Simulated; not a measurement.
# Atoms in SrTe

SrTe, cubic, space group Fm3̄m (No. 225); a = 6.719 Å. Cell and atoms were relaxed with PBE.

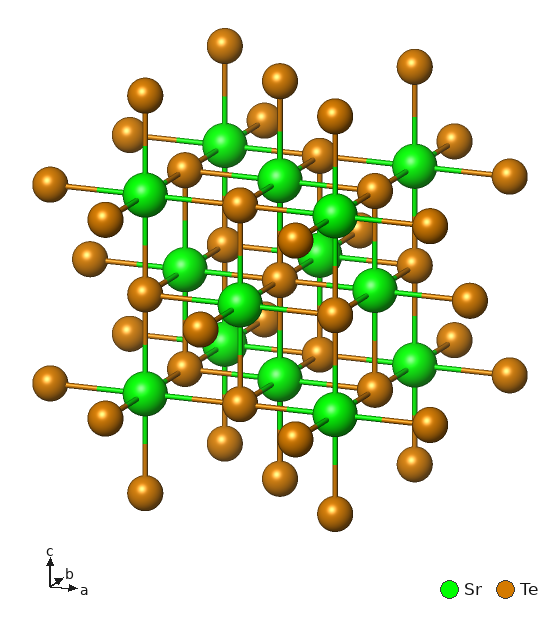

Atoms beyond the cell are drawn where they complete the neighbours of those inside.

**How many Te atoms surround each Sr, and how are they arranged?** Six Te, at the corners of a regular octahedron, 3.36 Å away.

**And seen from Te: to which atoms is it bound?** To six Sr.

**Which formula do these two numbers give?** Each Sr has 6 bonds to Te and each Te has 6 to Sr, so there is 6/6 = 1 Te for each Sr: SrTe.

Cost of the run (cell relaxation, PBE, SrTe, 2 atoms, k-mesh 7×7×7, cutoff 420 eV): 1.4 s of wall time on 1 thread of AMD EPYC 9R45 (Zen 5), shared host.
